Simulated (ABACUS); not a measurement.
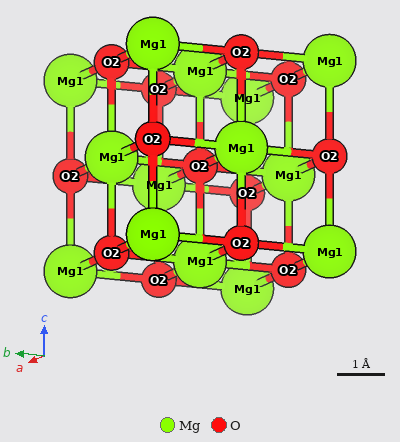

The structure (ball-and-stick view of the cell 4 times as large as that of the calculation, set on its symmetry axes, seen at an oblique angle; atoms are numbered from 1 in the order of the input). Near neighbours in the crystal (not all of them lie inside the picture): Mg has 6 O at 2.11 Å; O has 6 Mg at 2.11 Å.

## MgO: single-point calculation at one volume of an equation of state (part 1 of 2)

MgO (Fm-3m, 2 atoms in the cell), computed with Kohn-Sham DFT of a periodic cell, SCAN, SG15 ONCV 1.2 PBE, no spin polarisation (ABACUS 3.10.1).

The structure derives from a Materials Project entry. It belongs to a series of runs on one base structure; here: volume scaled by 1.02.

## The input
```
INPUT_PARAMETERS
suffix              MgO
calculation         scf
basis_type          lcao
pseudo_dir          ./
orbital_dir         ./
symmetry            1
dft_functional      scan
ecutwfc             100
pseudo_rcut         10
nspin               1
nbands              12
ks_solver           scalapack_gvx
smearing_method     fd
smearing_sigma      0.00367493
scf_thr             1e-07
scf_nmax            100
mixing_type         broyden
mixing_beta         0.7
cal_force           1
cal_stress          1
mixing_tau          1
out_mul             1
```

## File STRU
```
ATOMIC_SPECIES
Mg 24.3050 Mg_ONCV_PBE-1.2.upf
O 15.9990 O_ONCV_PBE-1.2.upf

NUMERICAL_ORBITAL
Mg_confined-atom_8au_3s2p1d.orb
O_confined-atom_6au_2s2p1d.orb

LATTICE_CONSTANT
1.8897261246

LATTICE_VECTORS
0.0000000000 2.1108892239 2.1108892239
2.1108892239 0.0000000000 2.1108892239
2.1108892239 2.1108892239 0.0000000000

ATOMIC_POSITIONS
Direct

Mg
0.0
1
0.0000000000 0.0000000000 0.0000000000 1 1 1

O
0.0
1
0.5000000000 0.5000000000 0.5000000000 1 1 1
```

## File KPT
```
K_POINTS
0
Gamma
8 8 8 0 0 0
```

Hardware: 4 threads of AMD EPYC (Zen 3), 16 GiB of memory available, shared host.

Launched with:
```bash
OMP_NUM_THREADS=1 mpirun -np 4 abacus > log
```

## Output
```
ABACUS v3.10.1

               Atomic-orbital Based Ab-initio Computation at UStc

 ------------------------------------------------------------------------------------

 READING GENERAL INFORMATION
                           global_out_dir = OUT.MgO/
                           global_in_card = INPUT
                               pseudo_dir = ./
                              orbital_dir = ./
                                    DSIZE = 4
                                    GSIZE = 1

 READING UNITCELL INFORMATION
                                    ntype = 2
                  lattice constant (Bohr) = 1.88973
              lattice constant (Angstrom) = 1

 READING ATOM TYPE 1
                               atom label = Mg
                      L=0, number of zeta = 3
                      L=1, number of zeta = 2
                      L=2, number of zeta = 1
             number of atom for this type = 1

 READING ATOM TYPE 2
                               atom label = O
                      L=0, number of zeta = 2
                      L=1, number of zeta = 2
                      L=2, number of zeta = 1
             number of atom for this type = 1

                        TOTAL ATOM NUMBER = 2
DIRECT COORDINATES
    atom                   x                   y                   z     mag                  vx                  vy                  vz
taud_Mg1            0.0000000000        0.0000000000        0.0000000000  0.0000        0.0000000000        0.0000000000        0.0000000000
taud_O1            0.5000000000        0.5000000000        0.5000000000  0.0000        0.0000000000        0.0000000000        0.0000000000

                          Volume (Bohr^3) = 126.947
                             Volume (A^3) = 18.8116

 Lattice vectors: (Cartesian coordinate: in unit of a_0)
                   +0            +2.11089            +2.11089
             +2.11089                  +0            +2.11089
             +2.11089            +2.11089                  +0
 Reciprocal vectors: (Cartesian coordinate: in unit of 2 pi/a_0)
            -0.236867           +0.236867           +0.236867
            +0.236867           -0.236867           +0.236867
            +0.236867           +0.236867           -0.236867
 The esolver type has been set to : ksdft_lcao

                PAO radial cut off (Bohr) = 10

 Read in pseudopotential file is Mg_ONCV_PBE-1.2.upf
                     pseudopotential type = NC
          exchange-correlation functional = PBE
                 nonlocal core correction = 0
                        valence electrons = 10
                                     lmax = 1
                           number of zeta = 0
                     number of projectors = 4
                           L of projector = 0
                           L of projector = 0
                           L of projector = 1
                           L of projector = 1
 XC functional updated to : scan
          exchange-correlation functional = SCAN
                PAO radial cut off (Bohr) = 10

 Read in pseudopotential file is O_ONCV_PBE-1.2.upf
                     pseudopotential type = NC
          exchange-correlation functional = PBE
                 nonlocal core correction = 0
                        valence electrons = 6
                                     lmax = 1
                           number of zeta = 0
                     number of projectors = 4
                           L of projector = 0
                           L of projector = 0
                           L of projector = 1
                           L of projector = 1
 XC functional updated to : scan
          exchange-correlation functional = SCAN
     initial pseudo atomic orbital number = 0

 SETUP THE ELECTRONS NUMBER
            electron number of element Mg = 10
      total electron number of element Mg = 10
             electron number of element O = 6
       total electron number of element O = 6
            AUTOSET number of electrons:  = 16
                           occupied bands = 8
                                   NLOCAL = 27
                                   NBANDS = 12
                                   NBANDS = 12
                                   NLOCAL = 27

%%%%%%%%%%%%%%%%%%%%%%%%%%%%%%%%%%%%%%%%%%%%%%%%%%%%%%%%%%%%%%%%%%%%%%%%%%%%%%%%%%%%%%%%%%%%%%%%%%%%%%%%%%
 Warning: the number of valence electrons in pseudopotential > 2 for Mg: [Ne] 3s2
 Pseudopotentials with additional electrons can yield (more) accurate outcomes, but may be less efficient.
 If you're confident that your chosen pseudopotential is appropriate, you can safely ignore this warning.
%%%%%%%%%%%%%%%%%%%%%%%%%%%%%%%%%%%%%%%%%%%%%%%%%%%%%%%%%%%%%%%%%%%%%%%%%%%%%%%%%%%%%%%%%%%%%%%%%%%%%%%%%%

 SETUP THE PLANE WAVE BASIS
 energy cutoff for charge/potential (unit:Ry) = 400
            fft grid for charge/potential = [ 36, 36, 36 ]
                        fft grid division = [ 3, 3, 3 ]
        big fft grid for charge/potential = [ 12, 12, 12 ]
                                     nbxx = 432
                                     nrxx = 11664

 SETUP PLANE WAVES FOR CHARGE/POTENTIAL
                    number of plane waves = 17153
                         number of sticks = 871

 PARALLEL PW FOR CHARGE/POTENTIAL
     PROC   COLUMNS(POT)             PW
        1            217           4288
        2            217           4288
        3            218           4288
        4            219           4289
 --------------- sum -------------------
        4            871          17153
                            number of |g| = 213
                                  max |g| = 36.1322
                                  min |g| = 0.168318

----------- Double Check Mixing Parameters Begin ------------
mixing_type: broyden
mixing_beta: 0.7
mixing_gg0: 1
mixing_gg0_min: 0.1
mixing_ndim: 8
----------- Double Check Mixing Parameters End ------------

 LATTICE VECTORS: (CARTESIAN COORDINATE: IN UNIT OF A0)
                   +0            +2.11089            +2.11089
             +2.11089                  +0            +2.11089
             +2.11089            +2.11089                  +0
                       right hand lattice = 1
                                   NORM_A = 2.98525
                                   NORM_B = 2.98525
                                   NORM_C = 2.98525
                           ALPHA (DEGREE) = 60
                           BETA  (DEGREE) = 60
                           GAMMA (DEGREE) = 60

 The lattice vectors have been changed (STRU_SIMPLE.cif)

(for optimal symmetric configuration:)
                             BRAVAIS TYPE = 3
                     BRAVAIS LATTICE NAME = 03. Cubic F (face-centered)
                                    ibrav = 3
                                    IBRAV = 3
                                  BRAVAIS = FACE CENTERED CUBIC
                       LATTICE CONSTANT A = 4.22178
Original cell was already a primitive cell.
                        ROTATION MATRICES = 48
              PURE POINT GROUP OPERATIONS = 48
                   SPACE GROUP OPERATIONS = 48
                              POINT GROUP = O_h
               POINT GROUP IN SPACE GROUP = O_h

 SETUP K-POINTS
                                    nspin = 1
                   Input type of k points = Monkhorst-Pack(Gamma)
                                   nkstot = 512
                       right hand lattice = 1
(for reciprocal lattice: )
                             BRAVAIS TYPE = 2
                     BRAVAIS LATTICE NAME = 02. Cubic I (body-centered)
                                    ibrav = 2
                       right hand lattice = 1
(for k-lattice: )
                             BRAVAIS TYPE = 2
                     BRAVAIS LATTICE NAME = 02. Cubic I (body-centered)
                                    ibrav = 2
                       right hand lattice = 1
                        ROTATION MATRICES = 48
                               nkstot_ibz = 29
K-POINTS REDUCTION ACCORDING TO SYMMETRY
     IBZ    DIRECT_X    DIRECT_Y    DIRECT_Z  WEIGHT  ibz2bz
       1  0.00000000  0.00000000  0.00000000  0.0020       0
       2  0.12500000  0.12500000  0.12500000  0.0156       1
       3  0.25000000  0.25000000  0.25000000  0.0156       2
       4  0.37500000  0.37500000  0.37500000  0.0156       3
       5  0.50000000  0.50000000  0.50000000  0.0078       4
       6  0.12500000  0.12500000  0.00000000  0.0117       9
       7  0.25000000  0.25000000  0.12500000  0.0469      10
       8  0.37500000  0.37500000  0.25000000  0.0469      11
       9  0.50000000  0.50000000  0.37500000  0.0469      12
      10  0.50000000  0.37500000  0.37500000  0.0469      13
      11  0.37500000  0.25000000  0.25000000  0.0469      14
      12  0.12500000  0.12500000  0.25000000  0.0234      15
      13  0.25000000  0.25000000  0.00000000  0.0117      18
      14  0.37500000  0.37500000  0.12500000  0.0469      19
      15  0.50000000  0.50000000  0.25000000  0.0469      20
      16 -0.37500000  0.37500000  0.37500000  0.0469      21
      17  0.50000000  0.25000000  0.25000000  0.0234      22
      18  0.37500000  0.37500000  0.00000000  0.0117      27
      19  0.50000000  0.50000000  0.12500000  0.0469      28
      20 -0.25000000  0.37500000  0.37500000  0.0234      29
      21  0.50000000  0.50000000  0.00000000  0.0059      36
      22  0.37500000  0.25000000  0.12500000  0.0469      83
      23  0.50000000  0.37500000  0.25000000  0.0938      84
      24  0.50000000  0.37500000 -0.37500000  0.0469      85
      25  0.50000000  0.37500000  0.12500000  0.0469      92
      26  0.50000000  0.37500000 -0.25000000  0.0938      93
      27 -0.37500000  0.37500000  0.25000000  0.0469      94
      28 -0.12500000  0.50000000  0.37500000  0.0234     101
      29  0.50000000  0.25000000 -0.25000000  0.0117     166

                               nkstot now = 29
[... K-POINTS DIRECT COORDINATES: 29 rows ...]

           k-point number in this process = 29
       minimum distributed K point number = 29
[... stars of the k points ...]

[... K-POINTS CARTESIAN COORDINATES: 29 rows ...]

[... K-POINTS DIRECT COORDINATES: 29 rows ...]

 SETUP PLANE WAVES FOR WAVE FUNCTIONS
     energy cutoff for wavefunc (unit:Ry) = 100
              fft grid for wave functions = [ 36, 36, 36 ]
                    number of plane waves = 2891
                         number of sticks = 265

 PARALLEL PW FOR WAVE FUNCTIONS
     PROC   COLUMNS(POT)             PW
        1             66            722
        2             66            722
        3             66            724
        4             67            723
 --------------- sum -------------------
        4            265           2891

 SET NONLOCAL PSEUDOPOTENTIAL PROJECTORS
 SET NONLOCAL PSEUDOPOTENTIAL PROJECTORS
 max number of nonlocal projetors among all species is 4

 -------------------------------------------
 SELF-CONSISTENT
 -------------------------------------------

 SETUP SEARCHING RADIUS FOR PROGRAM TO SEARCH ADJACENT ATOMS
                  longest orb rcut (Bohr) = 8
   longest nonlocal projector rcut (Bohr) = 2.54
                     search radius (Bohr) = 21.1
              searching radius is (Bohr)) = 21.1
         searching radius unit is (Bohr)) = 1.89
                         PeriodicBoundary = 1
                        Radius(unit:lat0) = 11.2
                                   glayer = [ 6, 6, 6 ]
                             glayer_minus = [ 5, 5, 5 ]

Find the coordinate range of the input atom(unit:lat0).
                                  min_tau = [ -21.1, -21.1, -21.1 ]
                                  max_tau = [ 23.2, 23.2, 23.2 ]
                                BoxNumber = [ 11, 11, 11 ]

 SETUP EXTENDED REAL SPACE GRID FOR GRID INTEGRATION
                          real space grid = [ 36, 36, 36 ]
                 big cell numbers in grid = [ 12, 12, 12 ]
             meshcell numbers in big cell = [ 3, 3, 3 ]
                        extended fft grid = [ 21, 21, 21 ]
                dimension of extened grid = [ 55, 55, 55 ]
                            UnitCellTotal = 125
              Atom number in sub-FFT-grid = 2
    Local orbitals number in sub-FFT-grid = 27
                                ParaV.nnr = 29008
                                 init_chg = atomic

 LCAO ALGORITHM --------------- ION=   1  ELEC=   1--------------------------------

 Density error is 0.109294990208
----------------------------------------------------------
     Energy           Rydberg                 eV
----------------------------------------------------------
 E_KohnSham     -140.8341359338      -1916.1467216062
 E_Harris       -140.2015533126      -1907.5399935015
 E_Fermi        0.6436037337         8.7566780317
----------------------------------------------------------

 LCAO ALGORITHM --------------- ION=   1  ELEC=   2--------------------------------

 Density error is 0.0548079053401
----------------------------------------------------------
     Energy           Rydberg                 eV
----------------------------------------------------------
 E_KohnSham     -140.9231093905      -1917.3572675877
 E_Harris       -141.7485121719      -1928.5874485599
 E_Fermi        0.8471339584         11.5258488042
----------------------------------------------------------

 LCAO ALGORITHM --------------- ION=   1  ELEC=   3--------------------------------

 Density error is 0.0196754197334
----------------------------------------------------------
     Energy           Rydberg                 eV
----------------------------------------------------------
 E_KohnSham     -140.9417580619      -1917.6109957795
 E_Harris       -140.9582650087      -1917.8355843121
 E_Fermi        0.8356366508         11.3694199086
```
